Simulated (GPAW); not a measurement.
# Bands by layer and vacuum level of monolayer PtTeSe, part 3 of 5

Aim: the bands that angle-resolved photoemission would see on monolayer PtTeSe, and the vacuum level. Spin–orbit coupling is left out of the bands unless a step names it.

GPAW 26.7.0; DFT, LDA, PAW datasets of GPAW, plane waves, scalar-relativistic.

So far, gap on the k-mesh (eV): step 3 (relaxing the atoms) 0.940.

## Step 4: Bands by layer

The main run: bands along the zone's path, the DOS and the planar potential.

run.py reads:

```python
import json
import numpy as np
from ase import Atoms
from ase.parallel import paropen
from gpaw import GPAW, PW, FermiDirac, Mixer, MixerDif, setup_paths

atoms = Atoms(['Te', 'Pt', 'Se'],
              cell=[[3.907667, 0.0, 0.0], [-1.953834, 3.384139, 0.0], [0.0, 0.0, 17.659005]],
              scaled_positions=[[1e-06, 2e-06, 0.57179], [0.333333, 0.666666, 0.496981], [0.666666, 0.333332, 0.427802]],
              pbc=(True, True, False))
params = dict(mode=PW(420),
              xc='LDA',
              kpts={'size': (12, 12, 1), 'gamma': True},
              occupations=FermiDirac(0.05),
              nbands=-8,
              maxiter=200,
              txt='gs.txt',
              mixer=Mixer(0.05, 8, 80),
              poissonsolver={'dipolelayer': 'xy'})
atoms.calc = calc = GPAW(**params)
atoms.get_potential_energy()
ef = calc.get_fermi_level()
nk, ns = len(calc.get_ibz_k_points()), calc.get_number_of_spins()
out = dict(free=atoms.get_potential_energy(force_consistent=True), ef=ef, nel=calc.get_number_of_electrons(), cell=atoms.cell[:], frac=atoms.get_scaled_positions(wrap=False),
           eig=[[calc.get_eigenvalues(k, s) for k in range(nk)] for s in range(ns)], forces=atoms.get_forces(apply_constraint=False))
out['v'] = calc.get_electrostatic_potential().mean(axis=(0, 1))
out['site_potential'] = calc.get_atomic_electrostatic_potentials()
dos = calc.dos(shift_fermi_level=False)
e = ef + np.arange(-30, 12, 0.05)
out['e'], out['dos'] = e - ef, dos.raw_dos(e, width=0.15)
kpts = [[0.333333, 0.333333, 0.0], [0.316667, 0.316667, 0.0], [0.3, 0.3, 0.0], [0.283333, 0.283333, 0.0], ..., [0.35, 0.3, 0.0]]  # list cut here
bands = calc.fixed_density(kpts=kpts, symmetry='off', txt='bands.txt', convergence={'bands': -2})
out['band_e'] = [[bands.get_eigenvalues(k, s) for k in range(len(kpts))] for s in range(ns)]
bands.write('bands.gpw', mode='all')
with paropen('out.json', 'w') as f:
    json.dump(out, f, default=lambda a: a.tolist())
```

Run with:

```console
$ OMP_NUM_THREADS=1 mpirun -n 4 gpaw python run.py > run.log
```

Numbers of over 12 decimals in the logs are rounded to 6 here.

The log of the run:

```text
__  _  _
 | _ |_)|_||  |
 |__||  | ||/\| - 26.7.0

units:  Angstrom and eV
cores:  4
OpenMP: True

Versions:

Paths:

Git-hashes:

OMP_NUM_THREADS: 1

Environment variables:
  GPAW_CPUPY:          False
  GPAW_DEBUG:          False
  GPAW_MPI_BACKEND:    cgpaw
  GPAW_MPI_OPTIONS:    None
  GPAW_NO_C_EXTENSION: False
  GPAW_NO_GPU_MPI:     False
  GPAW_TRACE:          False
  GPAW_USE_GPUS:       False

Input parameters:
  mode=PW(ecut=420.0),
  kpts=MonkhorstPack(size=(12, 12, 1), gamma=True),
  maxiter=200,
  mixer=Pulay(name='pulay', nmaxold=8, beta=0.05, weight=80, sigma=0.015, g_ss=None),
  nbands=-8,
  occupations=Occupations(name='fermi-dirac', width=0.05, fixmagmom=False),
  poissonsolver=PoissonSolver(dipolelayer='xy'),
  xc=XC(name='LDA')

Diagonalizing LCAO Hamiltonian
Converting LCAO to pw mode

       TePt

             Se

Atoms  # Å, Bohr magnetons
|   | symbol |         x |        y |         z |    initial magnetic moments |
|---|--------|-----------|----------|-----------|-----------------------------|
| 0 |     Te | -0.000000 | 0.000007 | 10.097242 | ( 0.0000,  0.0000,  0.0000) |
| 1 |     Pt | -0.000000 | 2.256090 |  8.776190 | ( 0.0000,  0.0000,  0.0000) |
| 2 |     Se |  1.953833 | 1.128042 |  7.554558 | ( 0.0000,  0.0000,  0.0000) |

Unit cell  # Å
| periodic |         x |        y |         z |   lengths |     angles |
|----------|-----------|----------|-----------|-----------|------------|
|      yes |  3.907667 | 0.000000 |  0.000000 |  3.907667 |  90.000000 |
|      yes | -1.953834 | 3.384139 |  0.000000 |  3.907667 |  90.000000 |
|       no |  0.000000 | 0.000000 | 17.659005 | 17.659005 | 120.000006 |

Number of symmetries: 1
Symmetry operations  # r_c * U_cc + t_c -> r_c
|   | kind |            matrix            |
|---|------|------------------------------|
| 0 |  E   |  1, 0, 0,  0, 1, 0,  0, 0, 1 |

BZ-sampling:
  Number of BZ points: 144
  Number of IBZ points: 74

  Monkhorst-Pack size: [12, 12, 1]
  Monkhorst-Pack shift: [0.041667, 0.041667, 0.0]

K-points  # in reciprocal-cell coordinates
|     |                                coordinates |     weight |
|-----|--------------------------------------------|------------|
|   0 | ( -0.00000000,  -0.00000000,   0.00000000) | 0.00694444 |
|   1 | ( -0.00000000,   0.08333333,   0.00000000) | 0.01388889 |
|   2 | ( -0.00000000,   0.16666667,   0.00000000) | 0.01388889 |
|   3 | ( -0.00000000,   0.25000000,   0.00000000) | 0.01388889 |
|   4 | ( -0.00000000,   0.33333333,   0.00000000) | 0.01388889 |
|   5 | ( -0.00000000,   0.41666667,   0.00000000) | 0.01388889 |
|   6 | ( -0.00000000,   0.50000000,   0.00000000) | 0.00694444 |
|   7 | (  0.08333333,  -0.41666667,   0.00000000) | 0.01388889 |
|   8 | (  0.08333333,  -0.33333333,   0.00000000) | 0.01388889 |
|   9 | (  0.08333333,  -0.25000000,   0.00000000) | 0.01388889 |
| ... |                                            |            |
|  73 | (  0.50000000,   0.50000000,   0.00000000) | 0.00694444 |

Plane wave coefficients: 4643
Cutoff: 420.0 eV

Spin-components: 1 (collinear spins)
Bands:           22
Projectors:      16
Spin-degeneracy: 2
Datatype:        complex128

  Storage: CPU
  Wave functions: 120_940_864 bytes (30_235_216 per core)
  Projectors: 153_924_736 bytes (38_481_184 per core)

Parallelization:
  kpt:    4
  domain: 1
  band:   1

Density:
  Valence electrons: 28.0
  Components: 1
  Grid points: [20 20 84]
  Charge: 0.0  # |e|

Potential:
  Grid points: [20 20 84]

species:
  Te:
    name:    Tellurium
    Z:       52.0
    valence: 6
    core:    46
    charge:  0.0  # [|e|]
    file:    Te.LDA.gz
    compensation charges:
      type: gauss
      rc: 0.36  # [Å]
      lmax: 2
    cutoffs:
      filter: 2.09  # [Å]
      core: 3.17  # [Å]
    projectors
    | kind |    occ | energy [eV] | rcut [Å] |
    |------|--------|-------------|----------|
    |   5s |  2.000 |     -15.337 |    1.180 |
    |   5p |  4.000 |      -6.113 |    1.196 |
    |    s |        |      11.875 |    1.180 |
    |    p |        |      21.098 |    1.196 |
    |    d |        |       0.000 |    1.238 |

    Using partial waves for Te as LCAO basis

  Pt:
    name:    Platinum
    Z:       78.0
    valence: 16
    core:    62
    charge:  0.0  # [|e|]
    file:    Pt.LDA.gz
    compensation charges:
      type: gauss
      rc: 0.41  # [Å]
      lmax: 2
    cutoffs:
      filter: 2.26  # [Å]
      core: 2.26  # [Å]
    projectors
    | kind |    occ | energy [eV] | rcut [Å] |
    |------|--------|-------------|----------|
    |   6s |  1.000 |      -5.930 |    1.307 |
    |   5p |  6.000 |     -56.318 |    1.371 |
    |   6p |  0.000 |      -0.962 |    1.371 |
    |   5d |  9.000 |      -6.387 |    1.307 |
    |    s |        |      21.281 |    1.307 |
    |    d |        |      20.825 |    1.307 |

    Using partial waves for Pt as LCAO basis

  Se:
    name:    Selenium
    Z:       34.0
    valence: 6
    core:    28
    charge:  0.0  # [|e|]
    file:    Se.LDA.gz
    compensation charges:
      type: gauss
      rc: 0.27  # [Å]
      lmax: 2
    cutoffs:
      filter: 1.77  # [Å]
      core: 2.67  # [Å]
    projectors
    | kind |    occ | energy [eV] | rcut [Å] |
    |------|--------|-------------|----------|
    |   4s |  2.000 |     -17.472 |    0.847 |
    |   4p |  4.000 |      -6.656 |    1.005 |
    |    s |        |       9.739 |    0.847 |
    |    p |        |      20.555 |    1.005 |
    |    d |        |       0.000 |    0.847 |

    Using partial waves for Se as LCAO basis

Reference energy: -750751.418653  # eV

eigensolver:
  PPCG
  Converge bands: occupied
  niter=2

density mixing:
  Pulay-Mixer
  Linear mixing parameters: 0.05
  Old densities: 8
  Fourier metric: weight=80, sigma=0.015

occupation numbers:
  Fermi-Dirac:
    width: 0.0500  # eV

<gpaw.new.pw.poisson.DipoleLayerPWPoissonSolver object at 0x139423b007d0>
xc functional:
  name: None

Initialization done in: 1.596 s

convergence criteria:
- Maximum [total energy] change in last 3 cyles: 0.0005 eV / valence electron
- Maximum integral of absolute [dens]ity change: 0.0001 electrons / valence electron
- Maximum integral of absolute [eigenst]ate change: 4e-08 eV^2 / valence electron
maximum number of iterations: 200

SCF iterations
|iter     |     time |      energy | eigst |  dens |
|---------|----------|-------------|-------|-------|
|iter:   1|       0s |  -17.613200 | +0.20 |       |
|iter:   2|       1s |  -17.327823 | -1.42 | -1.10 |
|iter:   3|       2s |  -16.886847 | -1.45 | -1.16 |
|iter:   4|       2s |  -16.842040 | -1.97 | -1.38 |
|iter:   5|       3s |  -16.818657 | -3.30 | -1.49 |
|iter:   6|       4s |  -16.721375 | -2.59 | -1.52 |
|iter:   7|       5s |  -16.718361 | -3.67 | -2.07 |
|iter:   8|       5s |  -16.710660c| -3.38 | -2.11 |
|iter:   9|       6s |  -16.710502c| -4.38 | -2.66 |
|iter:  10|       7s |  -16.710156c| -4.39 | -2.74 |
|iter:  11|       8s |  -16.710147c| -5.31 | -3.33 |
|iter:  12|       8s |  -16.710153c| -5.78 | -3.48 |
|iter:  13|       9s |  -16.710154c| -6.12 | -3.84 |
|iter:  14|      10s |  -16.710154c| -6.91 | -4.45c|
|iter:  15|      11s |  -16.710155c| -6.97 | -4.43c|
|iter:  16|      11s |  -16.710155c| -7.55c| -4.97c|

Converged in 16 steps
SCF loop duration: 11.588 s (0.724 s/step)
Energy contributions relative to reference atoms: (reference = -750751.418653)

Energy contributions:
  Kinetic:           3.348878
  Coulomb:          -5.452464
  Zero:             -0.549764
  External:          0.000000
  Xc:              -14.056799
  Entropy:          -0.000013
  Spinorbit:         0.000000
  ----------------------------
  Free energy:     -16.710161
  Extrapolated:    -16.710155

dipole moment: (-8.498023, -14.433252, 0.054030)  # |e|*Ang

Fermi level: -1.260
Eigenvalues  # (at kpt = [-0.000, -0.000, 0.000])
| band index |      eig [eV] | occ [0-2] |
|------------|---------------|-----------|
|          0 |       -54.818 |     2.000 |
|        ... |               |           |
|          6 |        -7.132 |     2.000 |
|          7 |        -6.804 |     2.000 |
|          8 |        -4.972 |     2.000 |
|          9 |        -4.971 |     2.000 |
|         10 |        -3.278 |     2.000 |
|         11 |        -2.303 |     2.000 |
|         12 |        -1.921 |     2.000 |
|         13 |        -1.921 |     2.000 |
|         14 |         0.943 |     0.000 |
|         15 |         0.943 |     0.000 |
|         16 |         2.092 |     0.000 |
|         17 |         3.120 |     0.000 |
|         18 |         3.397 |     0.000 |
|         19 |         3.877 |     0.000 |
|         20 |         4.900 |     0.000 |
|         21 |         5.297 |     0.000 |

Gap: 0.940 eV
Transition (v -> c):
  (s=0, k=25, n=13, [0.17, 0.08, 0.00]) -> (s=0, k=33, n=14, [0.25, -0.25, 0.00])
Direct/indirect transitions are different
Direct gap: 1.082 eV
Transition at: (s=0, k=36, n=13, [0.25, -0.00, 0.00])
vacuum-level: 3.726  # V
Workfunctions: 4.614, 5.356 eV (top, bottom)

Forces  # eV/Ang
|        x |        y |        z |
|----------|----------|----------|
|  0.00000 |  0.00001 | -0.01154 |  # Te   0
| -0.00000 | -0.00002 |  0.00150 |  # Pt   1
| -0.00000 |  0.00001 |  0.00997 |  # Se   2

Force computation time: 0.066  # s

timing:  # [seconds]
  Total:  20.031  # ━━━━━━━━━━━━━━━━━━━━━━━━━━━━━━━━━━━━━━━━━━━━━━━━━━━━━━━━━
  Init:    1.373  # ━━━━
  SCF:    11.588  # ━━━━━━━━━━━━━━━━━━━━━━━━━━━━━━━━━
  Forces:  0.066  #

Max RSS: 321.363  # MiB
```

Run time: 21 s. Hardware: 4 MPI ranks of AMD EPYC 9R45, shared host; 84 s of CPU time.

This step gave:

```yaml
fermi_energy: -1.260 eV
ionisation_potential_upper_face: 5.084 eV
upper_vacuum_level_less_the_lowest_empty_level_kohn_sham_affinity: 4.179 eV
ionisation_potential_lower_face: 5.826 eV
gap_on_the_path: 0.905 eV
```

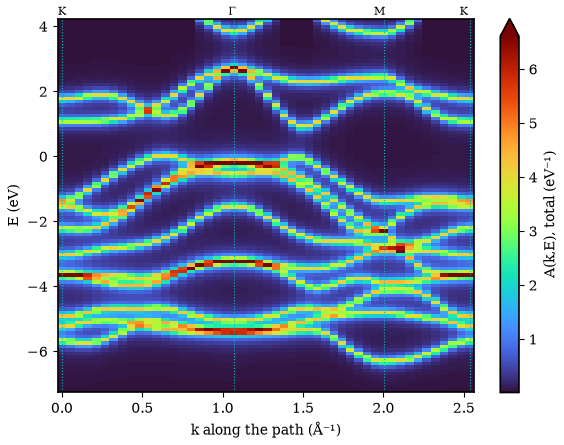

A(k,E), total over k along the path and E. Zero: valence-band maximum.

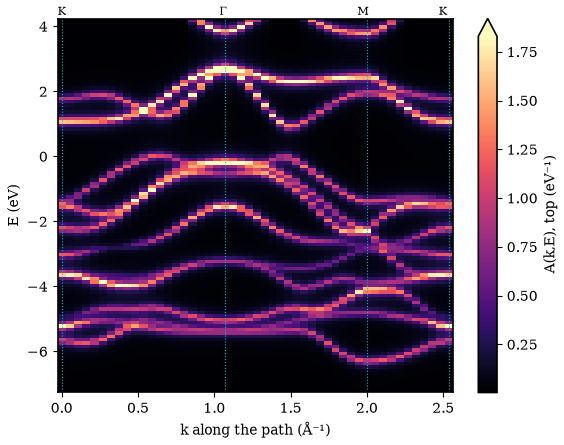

A(k,E), top over k along the path and E. Zero: valence-band maximum.

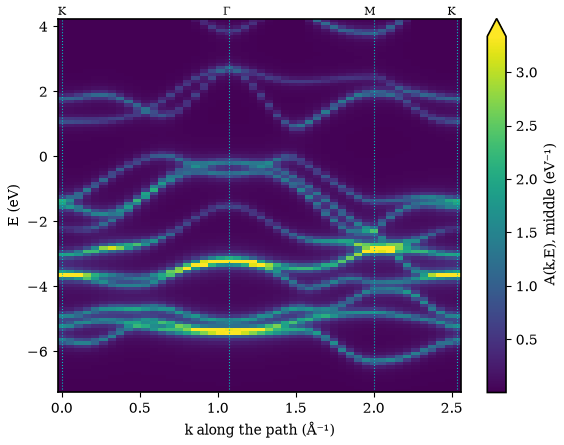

A(k,E), middle over k along the path and E. Zero: valence-band maximum.

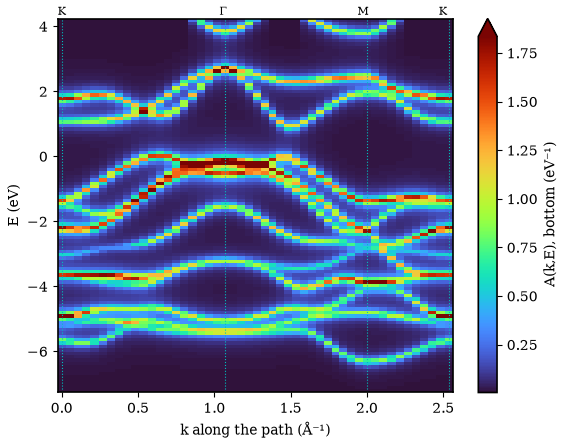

A(k,E), bottom over k along the path and E. Zero: valence-band maximum.

Peaks of A(k,E) at the labelled points: for each region the eleven nearest the zero at most, each over 6 % of that point's highest, and the highest may be left out; weight and spread sum the levels within three half widths or 0.3 eV, so near peaks share levels. Peaks of the spectral function, the first 40 of 109 rows:

| point | weight on | E (eV) | A (1/eV) | weight near the peak | rms spread of levels (eV) |
| --- | --- | --- | --- | --- | --- |
| K | total | -5.67 | 4.158 | 1 | 0 |
| K | total | -5.23 | 4.368 | 1 | 0 |
| K | total | -4.91 | 4.299 | 1 | 0 |
| K | total | -3.63 | 7.909 | 2 | 0.008 |
| K | total | -3.03 | 4.191 | 1 | 0 |
| K | total | -2.21 | 4.098 | 1 | 0 |
| K | total | -1.51 | 4.974 | 2 | 0.073 |
| K | total | -1.37 | 4.997 | 2 | 0.073 |
| K | total | 1.09 | 4.038 | 1 | 0 |
| K | total | 1.77 | 4.043 | 1 | 0 |
| K | top | -5.67 | 1.14 | 0.271 | 0 |
| K | top | -5.23 | 1.845 | 0.452 | 0 |
| K | top | -3.63 | 1.778 | 0.44 | 0.005 |
| K | top | -3.03 | 1.18 | 0.284 | 0 |
| K | top | -2.21 | 1.266 | 0.311 | 0 |
| K | top | -1.51 | 1.635 | 0.481 | 0.059 |
| K | top | 1.09 | 1.882 | 0.471 | 0 |
| K | top | 1.77 | 0.879 | 0.214 | 0 |
| K | middle | -5.67 | 1.57 | 0.378 | 0 |
| K | middle | -5.23 | 1.597 | 0.366 | 0 |
| K | middle | -4.91 | 1.464 | 0.337 | 0 |
| K | middle | -3.63 | 4.168 | 1.06 | 0.008 |
| K | middle | -3.03 | 1.915 | 0.459 | 0 |
| K | middle | -2.21 | 0.484 | 0.105 | 0 |
| K | middle | -1.51 | 2.106 | 0.863 | 0.073 |
| K | middle | -1.37 | 2.166 | 0.863 | 0.073 |
| K | middle | 1.09 | 0.918 | 0.226 | 0 |
| K | middle | 1.77 | 1.072 | 0.265 | 0 |
| K | bottom | -5.67 | 0.932 | 0.227 | 0 |
| K | bottom | -5.23 | 0.338 | 0.047 | 0 |
| K | bottom | -4.91 | 1.962 | 0.486 | 0 |
| K | bottom | -3.65 | 1.595 | 0.398 | 0.006 |
| K | bottom | -3.03 | 0.549 | 0.124 | 0 |
| K | bottom | -2.21 | 1.972 | 0.493 | 0 |
| K | bottom | -1.37 | 1.574 | 0.477 | 0.062 |
| K | bottom | 1.09 | 0.89 | 0.217 | 0 |
| K | bottom | 1.77 | 1.755 | 0.438 | 0 |
| Γ | total | -5.39 | 8.12 | 2 | 0 |
| Γ | total | -5.05 | 4.421 | 1 | 0 |
| Γ | total | -3.23 | 7.918 | 2 | 0 |

From the valence-band maximum. Table of planar mean, electrostatic potential by z:

| z (Å) | planar mean, electrostatic potential (eV) |
| --- | --- |
| 0 | 5.45 |
| 2 | 5.83 |
| 4 | 5.82 |
| 6 | 5.41 |
| 8 | -8.18 |
| 10 | -16.1 |
| 12 | 4.78 |
| 14 | 5.08 |
| 16 | 5.08 |

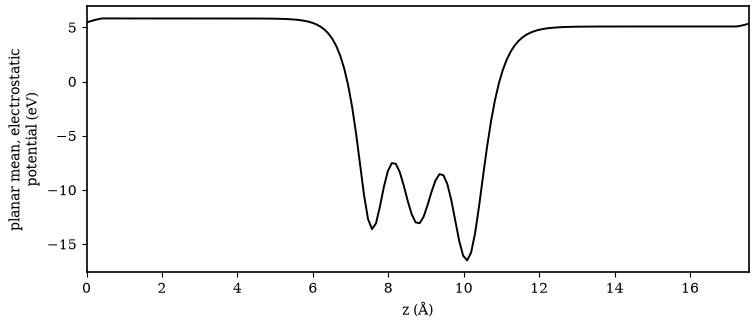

Planar mean, electrostatic potential, plotted against z.

The DOS has structure finer than the step of the table below, so its rows give means over 1 eV, whole bins alone (the curve runs from -15.1 to 5.79 eV). Peaks (eV: height): -11.4: 5.56, -5.0: 5.64, -3.7: 5.81, -2.7: 4.15, -1.7: 3.65, -1.2: 3.27, 1.9: 4.12.

Table of DOS by E, zero at the valence-band maximum; means over each step:

| E (eV) | DOS (states/eV/cell) |
| --- | --- |
| -14 | 0.237 |
| -13 | 1.66 |
| -12 | 0.424 |
| -11 | 1.67 |
| -10 | 0 |
| -9 | 0 |
| -8 | 0 |
| -7 | 0.00303 |
| -6 | 1.17 |
| -5 | 4.27 |
| -4 | 3.33 |
| -3 | 2.99 |
| -2 | 2.50 |
| -1 | 2.50 |
| 0 | 1.24 |
| 1 | 1.39 |
| 2 | 2.46 |
| 3 | 0.147 |
| 4 | 0.761 |
| 5 | 2.00 |

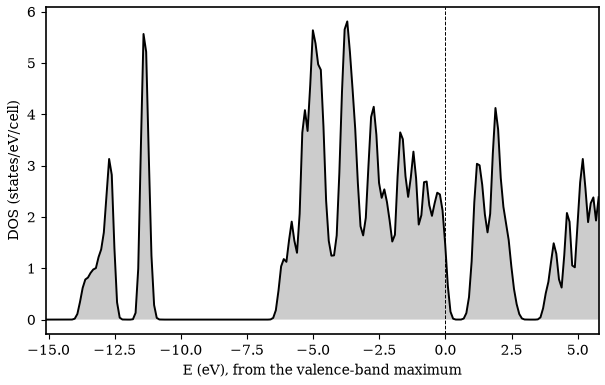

DOS against E.

Electrostatic potential energy averaged over the atom's compensation charge by atom:

| atom | electrostatic potential energy averaged over the atom's compensation charge (eV) |
| --- | --- |
| Te1 | -134 |
| Pt2 | -94 |
| Se3 | -183 |

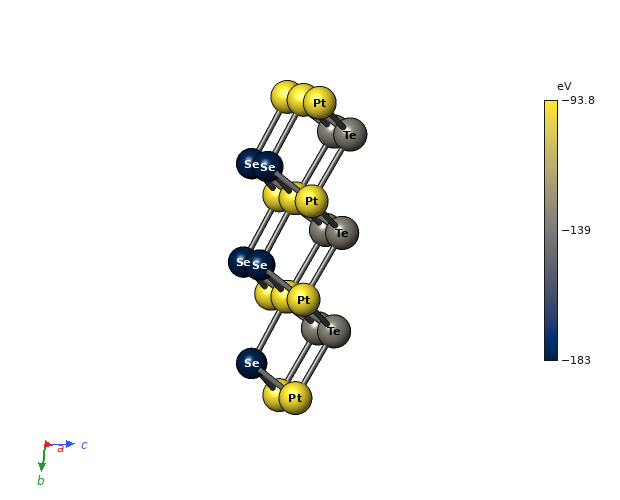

Atoms coloured by electrostatic potential energy averaged over the atom's compensation charge. 1×2×1 cells are drawn. Some periodic images of atoms are drawn too.

States with weight above 0.08 nearest the zero at K of the zone, within the window kept, -6.3 to 4.5 eV (levels that the program groups as degenerate share a row):

| E (eV) | weight, total | weight, top | weight, middle | weight, bottom |
| --- | --- | --- | --- | --- |
| -5.23 | 1.00 | 0.45 | 0.37 | 0.05 |
| -4.91 | 1.00 | 0.04 | 0.34 | 0.48 |
| -3.65 | 1.00 | 0.05 | 0.56 | 0.34 |
| -3.63 | 1.00 | 0.39 | 0.51 | 0.06 |
| -3.03 | 1.00 | 0.28 | 0.46 | 0.12 |
| -2.22 | 1.00 | 0.31 | 0.10 | 0.49 |
| -1.51 | 1.00 | 0.38 | 0.42 | 0.11 |
| -1.36 | 1.00 | 0.10 | 0.44 | 0.36 |
| 1.08 | 1.00 | 0.47 | 0.23 | 0.22 |
| 1.77 | 1.00 | 0.21 | 0.27 | 0.44 |

States with weight above 0.08 nearest the zero at Γ of the zone, within the window kept, -6.3 to 4.5 eV (levels that the program groups as degenerate share a row):

| E (eV) | weight, total | weight, top | weight, middle | weight, bottom |
| --- | --- | --- | --- | --- |
| -5.38 | 2.00 | 0.25 | 1.15 | 0.35 |
| -5.05 | 1.00 | 0.30 | 0.40 | 0.26 |
| -3.22 | 2.00 | 0.20 | 1.21 | 0.23 |
| -1.53 | 1.00 | 0.45 | 0.17 | 0.23 |
| -0.55 | 1.00 | 0.18 | 0.32 | 0.39 |
| -0.17 | 2.00 | 0.59 | 0.32 | 0.89 |
| 2.69 | 2.00 | 1.00 | 0.32 | 0.55 |
| 3.84 | 1.00 | 0.43 | 0.16 | 0.29 |

States with weight above 0.08 nearest the zero at M of the zone, within the window kept, -6.3 to 4.5 eV (levels that the program groups as degenerate share a row):

| E (eV) | weight, total | weight, top | weight, middle | weight, bottom |
| --- | --- | --- | --- | --- |
| -4.12 | 1.00 | 0.50 | 0.34 | 0.08 |
| -3.87 | 1.00 | 0.12 | 0.27 | 0.52 |
| -2.89 | 1.00 | 0.08 | 0.78 | 0.04 |
| -2.77 | 1.00 | 0.10 | 0.68 | 0.12 |
| -2.31 | 1.00 | 0.34 | 0.36 | 0.17 |
| -2.25 | 1.00 | 0.26 | 0.28 | 0.35 |
| -1.38 | 1.00 | 0.29 | 0.24 | 0.41 |
| 1.95 | 1.00 | 0.28 | 0.34 | 0.26 |
| 2.45 | 1.00 | 0.45 | 0.12 | 0.36 |
| 3.80 | 1.00 | 0.40 | 0.29 | 0.24 |

The largest force component on a free atom is 0.012 eV/Å, so the atoms are at rest for these settings too.

(Continued in part 4 of 5.)

[Logs are printed without paths, hosts, clocks, repeated set-up lines and the standing remarks that a program may print on its own settings, such as how far it seeks lower states.]

[Hosts, paths, dates, database ids (printed as entryN), source tags and the programs' standing remarks are cut or masked in the printed files.]

[Maps of the electrostatic potential energy from the unnamed code leave out the sawtooth potential of an applied field or a dipole correction, so their vacuum need not be flat; work functions include it.]
